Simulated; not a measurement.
# RuTe2 (Te2Ru-type): one cell, many starting occupations

Task: map the metastable states of RuTe2 (Te2Ru-type) by varying the start. Cell and atoms stay fixed.

Computed with an electronic-structure code (DFT LDA+U (U_eff = 2 eV on Ru d), plane waves, PAW, unless a step's input says otherwise).

### Step 1. The starting structure

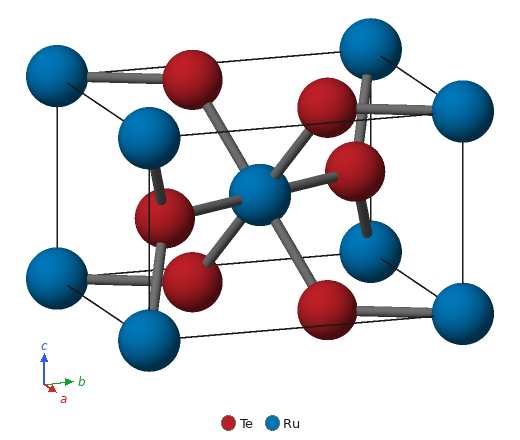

Start, viewed slightly off an axis; tellurium red, ruthenium blue. Atoms on the faces are drawn again on the opposite ones.

Coordinates:

```
CELL_PARAMETERS angstrom
5.29150 0.00000 0.00000
0.00000 6.40430 0.00000
0.00000 0.00000 4.01180
ATOMIC_POSITIONS crystal
Te 0.21810 0.36760 0.00000
Te 0.78190 0.63240 0.00000
Te 0.71810 0.13240 0.50000
Te 0.28190 0.86760 0.50000
Ru 0.00000 0.00000 0.00000
Ru 0.50000 0.50000 0.50000
```

Magnetic order typed: ferromagnetic.

The runs: from atoms, symmetry kept, no search; natural orbitals of the symmetric run, filled by rank; random orbitals: single harmonics, first filling; random orbitals: fully mixed, first filling; random orbitals: drawn by pairs, first filling; from atoms, default search.

### Step 2. From atoms, symmetry kept, no search

Input file input.yaml:

```yaml
crystal:
  lattice:
    - [5.29150005, 0.0, 0.0]
    - [0.0, 6.40430006, 0.0]
    - [0.0, 0.0, 4.01180004]
  atoms:
    - { symbol: Te, position: [0.2181, 0.3676, 0.0] }
    - { symbol: Te, position: [0.7819, 0.6324, 0.0] }
    - { symbol: Te, position: [0.7181, 0.1324, 0.5] }
    - { symbol: Te, position: [0.2819, 0.8676, 0.5] }
    - { symbol: Ru, position: [0.0, 0.0, 0.0], spin: 4.0 }
    - { symbol: Ru, position: [0.5, 0.5, 0.5], spin: 4.0 }
basis:
  ecutwfc: 420
  ecutrho_ratio: 4
kpoints:
  mp_grid: { grid: [4, 3, 5] }
hamiltonian:
  xc: lda
  hubbard:
    sites: [{ site: 4, l: d, u_eff: 2.0 }, { site: 5, l: d, u_eff: 2.0 }]
scf:
  occupations: { method: gaussian, width: 0.05 }
  lower_state_search: "off"
  max_iter: 150
output:
  forces: true
  stress: true
  eigenvalues: true
  populations: true
  hubbard: { sites: [{ site: 4, l: d }, { site: 5, l: d }] }
magnetization:
  spin_polarized: true
```

Command:

```console
> dft run input.yaml --threads 4 --pin off --max-ram 6144MiB --backend cpu --events-out ev --progress --plain --runs-dir out
```

What it wrote, shortened:

```text
Warning: RAYON_NUM_THREADS=4 ignored (pool sized by the plan → 4); use --threads N
Te: projections on atomic orbitals take those of the free atom [Kr] 4d10 5s2 5p4, of charge +0.00 (hamiltonian.pseudopotentials.projection_atoms); the dataset's partial waves leave at most 7.8e-6 of an orbital's norm unspanned inside its sphere
Ru: projections on atomic orbitals take those of the free atom [Ar 3d10] 4s2 4p6 4d7 5s1, of charge +0.00 (hamiltonian.pseudopotentials.projection_atoms); the dataset's partial waves leave at most 8.1e-6 of an orbital's norm unspanned inside its sphere
[...]
Pseudopotentials: kind: paw
Pseudopotential: Te, paw, valence charge 16, recommended cutoff 420 eV (normal), Te.paw
Pseudopotential: Ru, paw, valence charge 16, recommended cutoff 420 eV (normal), Ru.paw
Functional definition: SPW92
[...]
Crystal: 6 atoms, lattice volume = 135.953 Å³
Basis set: ecut = 420 eV, 2665 PW (Γ)
Bands: 63, of which v1, the nominal top of the filled ones, is band 48 counted from 1 (47 counted from 0)
Symmetry: 8 space group operations
Space group: Pnnm (ITA 58), of the structure as read, at distance tolerance 5.1e-5 Å
Magnetic group: BNS 58.393 (UNI 491), of the structure as read, at distance tolerance 5.1e-5 Å
k-points: 18 of 60
[...]
Starting moments: Σ|m| = 8 μB on 2 of 6 sites
[...]
SCF iter   1: F=—  HF=-38819.467806 eV  |F-HF|=—  |Δ(HF+E_count)|=         —  Δρ=9.34e-2 (↑9.34e-2 ↓7.53e-2)  dr2=1.77e0  dr2_m=8.42e0  M=1.696 μB ∫|m|=3.697 μB  β_m=0.30  ethr=1.82e-3  ⟨swp⟩=1.6  Hψ=11907  notcnv=0
[...]
WARN: the starting moments were not kept: the SCF closed with an absolute magnetisation of 5.1e-6 μB, where they sum to 8 μB in size (2 sites). That is at most 0.1 of that sum. Measured as dr2_m measures the in/out step, that magnetisation stands 3.0e-12 eV from none, at or under the [...]
  atom   3  Te     0.10438460     0.00983960     0.00000000
  atom   4  Te    -0.10438460    -0.00983960    -0.00000000
  atom   5  Ru     0.00000000     0.00000000     0.00000000
  atom   6  Ru     0.00000000     0.00000000    -0.00000000
[...]
--- Stress (GPa, compression-positive) ---
       -3.532593      -0.000000       0.000000
       -0.000000      -3.556036      -0.000000
        0.000000      -0.000000      -3.076312
  P = ⅓ Tr σ = -3.3883 GPa (-33.883 kbar)
--- Band table (eV; the first three rows and the last of 36) ---
[...]
Occupation matrices written to <dir>
--- Löwdin populations: 6 sites ---
  site symbol       q [e]    m [muB]
     0     Te     15.7445    -0.0000
     1     Te     15.7445    -0.0000
     2     Te     15.7445    -0.0000
     3     Te     15.7445    -0.0000
     4     Ru     16.2822     0.0000
     5     Ru     16.2822     0.0000
  spilling = 0.004767 (of n_electrons = 96.000000)
--- Occupation matrices: 2 shells (run DFT+U table (all-electron-ortho-atomic); ε = 1.19e-3) ---
  Ru4 d_4D: site group C2h (2/m)
  Ru4 d_4D up     Tr n = 3.8324  λ = 0.540 0.586 0.879 0.885 0.943  [xz 0.78 Bg(1.00) | xy 0.52 Ag(1.00) | x2-y2 0.73 Ag(1.00) | yz 0.78 Bg(1.00) | z2 0.75 Ag(1.00)]
  Ru4 d_4D dn     Tr n = 3.8324  λ = 0.540 0.586 0.879 0.885 0.943  [xz 0.78 Bg(1.00) | xy 0.52 Ag(1.00) | x2-y2 0.73 Ag(1.00) | yz 0.78 Bg(1.00) | z2 0.75 Ag(1.00)]
  Ru5 d_4D: site group C2h (2/m)
  Ru5 d_4D up     Tr n = 3.8324  λ = 0.540 0.586 0.879 0.885 0.943  [xz 0.78 Bg(1.00) | xy 0.52 Ag(1.00) | x2-y2 0.73 Ag(1.00) | yz 0.78 Bg(1.00) | z2 0.75 Ag(1.00)]
  Ru5 d_4D dn     Tr n = 3.8324  λ = 0.540 0.586 0.879 0.885 0.943  [xz 0.78 Bg(1.00) | xy 0.52 Ag(1.00) | x2-y2 0.73 Ag(1.00) | yz 0.78 Bg(1.00) | z2 0.75 Ag(1.00)]
  Tr n, λ and their labels are of the run-group-symmetrised matrices; stabiliser: 16 of 16 elements of G0×{1,Θ} (closed), max defect 1.7e-6 at τ = 2.5e-4
```

Wall time 10 s (4 threads of Arm Neoverse V2, shared host); peak memory 0.67 GiB.

It ends with a gap on the mesh of 0.70 eV, pressure -3.4 GPa, no moment over 0.05 μB in any sphere, largest force component 0.10 eV/Å, 8 symmetry operations imposed.

How the shells are filled (orbitals counted by the eigenvalues of the occupation matrices):

```csv
shell,channel,electrons,over 0.8,0.2 to 0.8,under 0.2
Ru 4d (atom 5),up,3.83,3,2,0
Ru 4d (atom 5),down,3.83,3,2,0
```

### Step 3. Natural orbitals of the symmetric run, filled by rank

input.yaml: that of step 2 with these lines changed.

```diff
@@ -20,3 +20,35 @@
   hubbard:
-    sites: [{ site: 4, l: d, u_eff: 2.0 }, { site: 5, l: d, u_eff: 2.0 }]
+    sites:
+      - { site: 4, l: d, u_eff: 2.0, starting_ns: [{ spin: up, occupation_matrix: s4up }, { spin: down, occupation_matrix: s4down }] }
+      - { site: 5, l: d, u_eff: 2.0, starting_ns: [{ spin: up, occupation_matrix: s5up }, { spin: down, occupation_matrix: s5down }] }
+    occupation_matrices:
+      s4up:
+        matrix:
+          - [0.97, 0.0, 0.0, 0.0, 0.0]
+          - [0.0, 0.22973, 0.39403, 0.0, 0.0]
+          - [0.0, 0.39403, 0.76027, 0.0, 0.0]
+          - [0.0, 0.0, 0.0, 0.97, 0.0]
+          - [0.0, 0.0, 0.0, 0.0, 0.97]
+      s4down:
+        matrix:
+          - [0.02, 0.0, 0.0, 0.0, 0.0]
+          - [0.0, 0.02, 0.0, 0.0, 0.0]
+          - [0.0, 0.0, 0.02, 0.0, 0.0]
+          - [0.0, 0.0, 0.0, 0.02, 0.0]
+          - [0.0, 0.0, 0.0, 0.0, 0.02]
+      s5up:
+        matrix:
+          - [0.97, 0.0, 0.0, 0.0, 0.0]
+          - [0.0, 0.22973, -0.39403, 0.0, 0.0]
+          - [0.0, -0.39403, 0.76027, 0.0, 0.0]
+          - [0.0, 0.0, 0.0, 0.97, 0.0]
+          - [0.0, 0.0, 0.0, 0.0, 0.97]
+      s5down:
+        matrix:
+          - [0.02, 0.0, 0.0, 0.0, 0.0]
+          - [0.0, 0.02, 0.0, 0.0, 0.0]
+          - [0.0, 0.0, 0.02, 0.0, 0.0]
+          - [0.0, 0.0, 0.0, 0.02, 0.0]
+          - [0.0, 0.0, 0.0, 0.0, 0.02]
+    ns_hold: { iters: 10 }
 scf:
@@ -31,2 +63,6 @@
   hubbard: { sites: [{ site: 4, l: d }, { site: 5, l: d }] }
+  write_density: true
+  write_potential: true
+  elf: true
+  volumetric_format: npy
 magnetization:
```

The typed matrices put 0.97 on the chosen orbitals and 0.02 on the others, and are held for 10 cycles.

Command:

```console
> dft run input.yaml --threads 4 --pin off --max-ram 6144MiB --backend cpu --events-out ev --progress --plain --runs-dir out
```

What it wrote, shortened:

```text
Warning: RAYON_NUM_THREADS=4 ignored (pool sized by the plan → 4); use --threads N
Te: projections on atomic orbitals take those of the free atom [Kr] 4d10 5s2 5p4, of charge +0.00 (hamiltonian.pseudopotentials.projection_atoms); the dataset's partial waves leave at most 7.8e-6 of an orbital's norm unspanned inside its sphere
Ru: projections on atomic orbitals take those of the free atom [Ar 3d10] 4s2 4p6 4d7 5s1, of charge +0.00 (hamiltonian.pseudopotentials.projection_atoms); the dataset's partial waves leave at most 8.1e-6 of an orbital's norm unspanned inside its sphere
[...]
[... 4 set-up lines as earlier in the session ...]
[...]
Crystal: 6 atoms, lattice volume = 135.953 Å³
Basis set: ecut = 420 eV, 2665 PW (Γ)
Bands: 63, of which v1, the nominal top of the filled ones, is band 48 counted from 1 (47 counted from 0)
[... 2 set-up lines as earlier in the session ...]
[...]
WARN: the starting moments were not kept: the SCF closed with an absolute magnetisation of 8.8e-6 μB, where they sum to 8 μB in size (2 sites). That is at most 0.1 of that sum. Measured as dr2_m measures the in/out step, that magnetisation stands 1.0e-11 eV from none, at or under the [...]
WARN: hamiltonian.hubbard: on 4 of 4 specified blocks the occupation matrix of this SCF's result fails the test of the specified filling. At site 4 ↑ (sites count from 0 in the list of atoms of the cell that this SCF solves) the least filled combination of the orbitals specified full has [...]
  Ru4 d_4D: site group C2h (2/m)
  Ru4 d_4D up     Tr n = 3.8323  λ = 0.540 0.586 0.879 0.885 0.943  [xz 0.78 Bg(1.00) | xy 0.52 Ag(1.00) | x2-y2 0.73 Ag(1.00) | yz 0.78 Bg(1.00) | z2 0.75 Ag(1.00)]
  Ru4 d_4D dn     Tr n = 3.8323  λ = 0.540 0.586 0.879 0.885 0.943  [xz 0.78 Bg(1.00) | xy 0.52 Ag(1.00) | x2-y2 0.73 Ag(1.00) | yz 0.78 Bg(1.00) | z2 0.75 Ag(1.00)]
  specified occupation → Ru4 d_4D up: matrix, ‖Δ‖_F = 0.6587, Tr Δ = +0.0677, displaced = 0.5536, d_λ = 0.6587; orbital distance = 0.0003
  specified occupation → Ru4 d_4D dn: matrix, ‖Δ‖_F = 1.7111, Tr Δ = -3.7323, displaced = 1.8662, d_λ = 1.7111; orbital distance = 0.0000
  Ru5 d_4D: site group C2h (2/m)
  Ru5 d_4D up     Tr n = 3.8323  λ = 0.540 0.586 0.879 0.885 0.943  [xz 0.78 Bg(1.00) | xy 0.52 Ag(1.00) | x2-y2 0.73 Ag(1.00) | yz 0.78 Bg(1.00) | z2 0.75 Ag(1.00)]
  Ru5 d_4D dn     Tr n = 3.8323  λ = 0.540 0.586 0.879 0.885 0.943  [xz 0.78 Bg(1.00) | xy 0.52 Ag(1.00) | x2-y2 0.73 Ag(1.00) | yz 0.78 Bg(1.00) | z2 0.75 Ag(1.00)]
  specified occupation → Ru5 d_4D up: matrix, ‖Δ‖_F = 0.6587, Tr Δ = +0.0677, displaced = 0.5536, d_λ = 0.6587; orbital distance = 0.0003
  specified occupation → Ru5 d_4D dn: matrix, ‖Δ‖_F = 1.7111, Tr Δ = -3.7323, displaced = 1.8662, d_λ = 1.7111; orbital distance = 0.0000
  Tr n, λ and their labels are of the run-group-symmetrised matrices; stabiliser: 16 of 16 elements of G0×{1,Θ} (closed), max defect 3.2e-6 at τ = 2.3e-4
```

Run time: 14 s. Hardware: 4 threads of Arm Neoverse V2, shared host; peak memory 0.67 GiB.

It ends with a gap on the mesh of 0.70 eV, pressure -3.4 GPa, no moment over 0.05 μB in any sphere, largest force component 0.10 eV/Å, 8 symmetry operations imposed. The program reports that the typed filling wasn't kept.

How the shells are filled (orbitals counted by the eigenvalues of the occupation matrices):

```csv
shell,channel,electrons,over 0.8,0.2 to 0.8,under 0.2
Ru 4d (atom 5),up,3.83,3,2,0
Ru 4d (atom 5),down,3.83,3,2,0
```

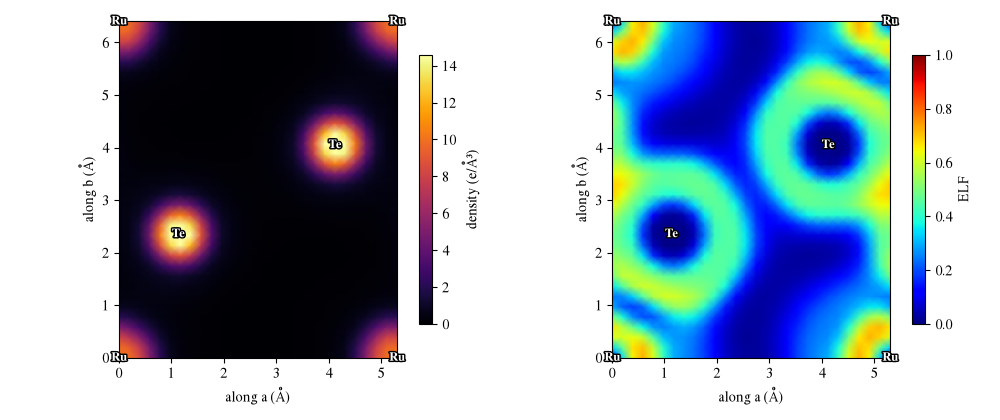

Density (left) and ELF (right) in a lattice plane of the grid's cell (edges 5.29 and 6.40 Å, at 0.000 of the third edge), which holds Te and Ru. Only atoms in the plane are labelled; the density scale stops at 14.59 e/Å³. Both are smooth fields of the valence electrons: close to the nuclei they are not physical.

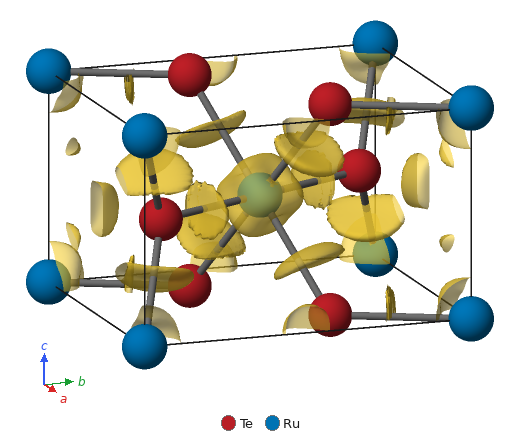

Surface of ELF = 0.59, drawn in one cell.

The highest ELF values outside the cores: 0.69 on the Te–Te line, 1.4 Å from Te; 0.65 beside Te, off the lines to its neighbours, 1.2 Å from Te; 0.65 on the Te–Ru line, 1.2 Å from Te.

### Step 4. Random orbitals: single harmonics, first filling

input.yaml: that of step 3 with these lines changed.

```diff
@@ -27,4 +27,4 @@
           - [0.97, 0.0, 0.0, 0.0, 0.0]
-          - [0.0, 0.22973, 0.39403, 0.0, 0.0]
-          - [0.0, 0.39403, 0.76027, 0.0, 0.0]
+          - [0.0, 0.97, 0.0, 0.0, 0.0]
+          - [0.0, 0.0, 0.02, 0.0, 0.0]
           - [0.0, 0.0, 0.0, 0.97, 0.0]
@@ -41,6 +41,6 @@
           - [0.97, 0.0, 0.0, 0.0, 0.0]
-          - [0.0, 0.22973, -0.39403, 0.0, 0.0]
-          - [0.0, -0.39403, 0.76027, 0.0, 0.0]
+          - [0.0, 0.97, 0.0, 0.0, 0.0]
+          - [0.0, 0.0, 0.97, 0.0, 0.0]
           - [0.0, 0.0, 0.0, 0.97, 0.0]
-          - [0.0, 0.0, 0.0, 0.0, 0.97]
+          - [0.0, 0.0, 0.0, 0.0, 0.02]
       s5down:
@@ -52,3 +52,3 @@
           - [0.0, 0.0, 0.0, 0.0, 0.02]
-    ns_hold: { iters: 10 }
+    ns_hold: until_converged
 scf:
```

The typed matrices put 0.97 on the chosen orbitals and 0.02 on the others, and are held until the SCF converges, then released.

Command:

```console
> dft run input.yaml --threads 4 --pin off --max-ram 6144MiB --backend cpu --events-out ev --progress --plain --runs-dir out
```

What it wrote, shortened:

```text
Warning: crystal.symmetry: narrowed to the stabiliser of the occupation matrices — unitary ops 8 → 4; lowered by the specified shells (site 4, l: d), (site 5, l: d); largest admitted image defect 8.9e-16, smallest excluded 9.5e-1 — at a splitting's scale: the group the occupation [...]
Warning: RAYON_NUM_THREADS=4 ignored (pool sized by the plan → 4); use --threads N
Te: projections on atomic orbitals take those of the free atom [Kr] 4d10 5s2 5p4, of charge +0.00 (hamiltonian.pseudopotentials.projection_atoms); the dataset's partial waves leave at most 7.8e-6 of an orbital's norm unspanned inside its sphere
Ru: projections on atomic orbitals take those of the free atom [Ar 3d10] 4s2 4p6 4d7 5s1, of charge +0.00 (hamiltonian.pseudopotentials.projection_atoms); the dataset's partial waves leave at most 8.1e-6 of an orbital's norm unspanned inside its sphere
[...]
[... 4 set-up lines as earlier in the session ...]
[...]
Crystal: 6 atoms, lattice volume = 135.953 Å³
Basis set: ecut = 420 eV, 2665 PW (Γ)
Bands: 63, of which v1, the nominal top of the filled ones, is band 48 counted from 1 (47 counted from 0)
[...]
WARN: the starting moments were not kept: the SCF closed with an absolute magnetisation of 7.4e-6 μB, where they sum to 8 μB in size (2 sites). That is at most 0.1 of that sum. Measured as dr2_m measures the in/out step, that magnetisation stands 8.3e-12 eV from none, at or under the [...]
WARN: hamiltonian.hubbard: on 4 of 4 specified blocks the occupation matrix of this SCF's result fails the test of the specified filling. At site 4 ↑ (sites count from 0 in the list of atoms of the cell that this SCF solves) the least filled combination of the orbitals specified full has [...]
     5     Ru     16.2822     0.0000
  spilling = 0.004767 (of n_electrons = 96.000000)
--- Occupation matrices: 2 shells (run DFT+U table (all-electron-ortho-atomic); ε = 4.71e-4) ---
  Ru4 d_4D: site group C2h (2/m)
  Ru4 d_4D up     Tr n = 3.8323  λ = 0.540 0.586 0.879 0.885 0.943  [xz 0.78 Bg(1.00) | xy 0.52 Ag(1.00) | x2-y2 0.73 Ag(1.00) | yz 0.78 Bg(1.00) | z2 0.75 Ag(1.00)]
  Ru4 d_4D dn     Tr n = 3.8324  λ = 0.540 0.586 0.879 0.885 0.943  [xz 0.78 Bg(1.00) | xy 0.52 Ag(1.00) | x2-y2 0.73 Ag(1.00) | yz 0.78 Bg(1.00) | z2 0.75 Ag(1.00)]
  specified occupation → Ru4 d_4D up: matrix, ‖Δ‖_F = 0.9719, Tr Δ = +0.0677, displaced = 0.8400, d_λ = 0.6587; orbital distance = 1.2485
  specified occupation → Ru4 d_4D dn: matrix, ‖Δ‖_F = 1.7111, Tr Δ = -3.7324, displaced = 1.8662, d_λ = 1.7111; orbital distance = 0.0000
  Ru5 d_4D: site group C2h (2/m)
  Ru5 d_4D up     Tr n = 3.8324  λ = 0.540 0.586 0.879 0.885 0.943  [xz 0.78 Bg(1.00) | xy 0.52 Ag(1.00) | x2-y2 0.73 Ag(1.00) | yz 0.78 Bg(1.00) | z2 0.75 Ag(1.00)]
  Ru5 d_4D dn     Tr n = 3.8324  λ = 0.540 0.586 0.879 0.885 0.943  [xz 0.78 Bg(1.00) | xy 0.52 Ag(1.00) | x2-y2 0.73 Ag(1.00) | yz 0.78 Bg(1.00) | z2 0.75 Ag(1.00)]
  specified occupation → Ru5 d_4D up: matrix, ‖Δ‖_F = 0.9007, Tr Δ = +0.0676, displaced = 0.7797, d_λ = 0.6587; orbital distance = 1.4142
  specified occupation → Ru5 d_4D dn: matrix, ‖Δ‖_F = 1.7111, Tr Δ = -3.7324, displaced = 1.8662, d_λ = 1.7111; orbital distance = 0.0000
  Tr n, λ and their labels are of the run-group-symmetrised matrices; stabiliser: 16 of 16 elements of G0×{1,Θ} (closed), max defect 2.8e-6 at τ = 1.0e-4
```

Wall time 24 s (4 threads of Arm Neoverse V2, shared host); peak memory 0.7 GiB.

End state: a gap on the mesh of 0.70 eV, pressure -3.4 GPa, no moment over 0.05 μB in any sphere, largest force component 0.10 eV/Å, 4 symmetry operations imposed. The program reports that the typed filling wasn't kept.

The shells' filling, with natural orbitals sorted by occupation:

```csv
shell,channel,electrons,over 0.8,0.2 to 0.8,under 0.2
Ru 4d (atom 5),up,3.83,3,2,0
Ru 4d (atom 5),down,3.83,3,2,0
```

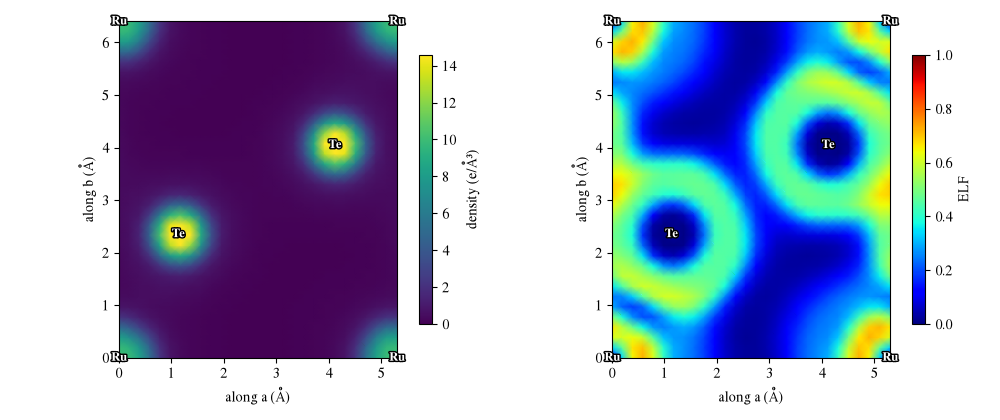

Density (left) and ELF (right) in a lattice plane of the grid's cell (edges 5.29 and 6.40 Å, at 0.000 of the third edge), which holds Te and Ru. Only atoms in the plane are labelled; the density scale stops at 14.59 e/Å³. Both are smooth fields of the valence electrons: close to the nuclei they are not physical.

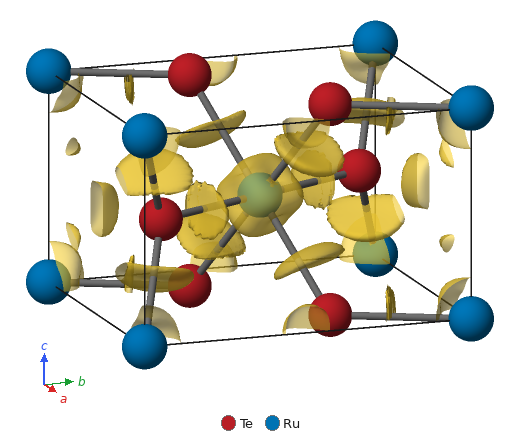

Surface of ELF = 0.59, drawn in one cell.

The highest ELF values outside the cores: 0.69 on the Te–Te line, 1.4 Å from Te; 0.65 beside Te, off the lines to its neighbours, 1.2 Å from Te; 0.65 on the Te–Ru line, 1.2 Å from Te.

(Part 1 of 2 ends here.)
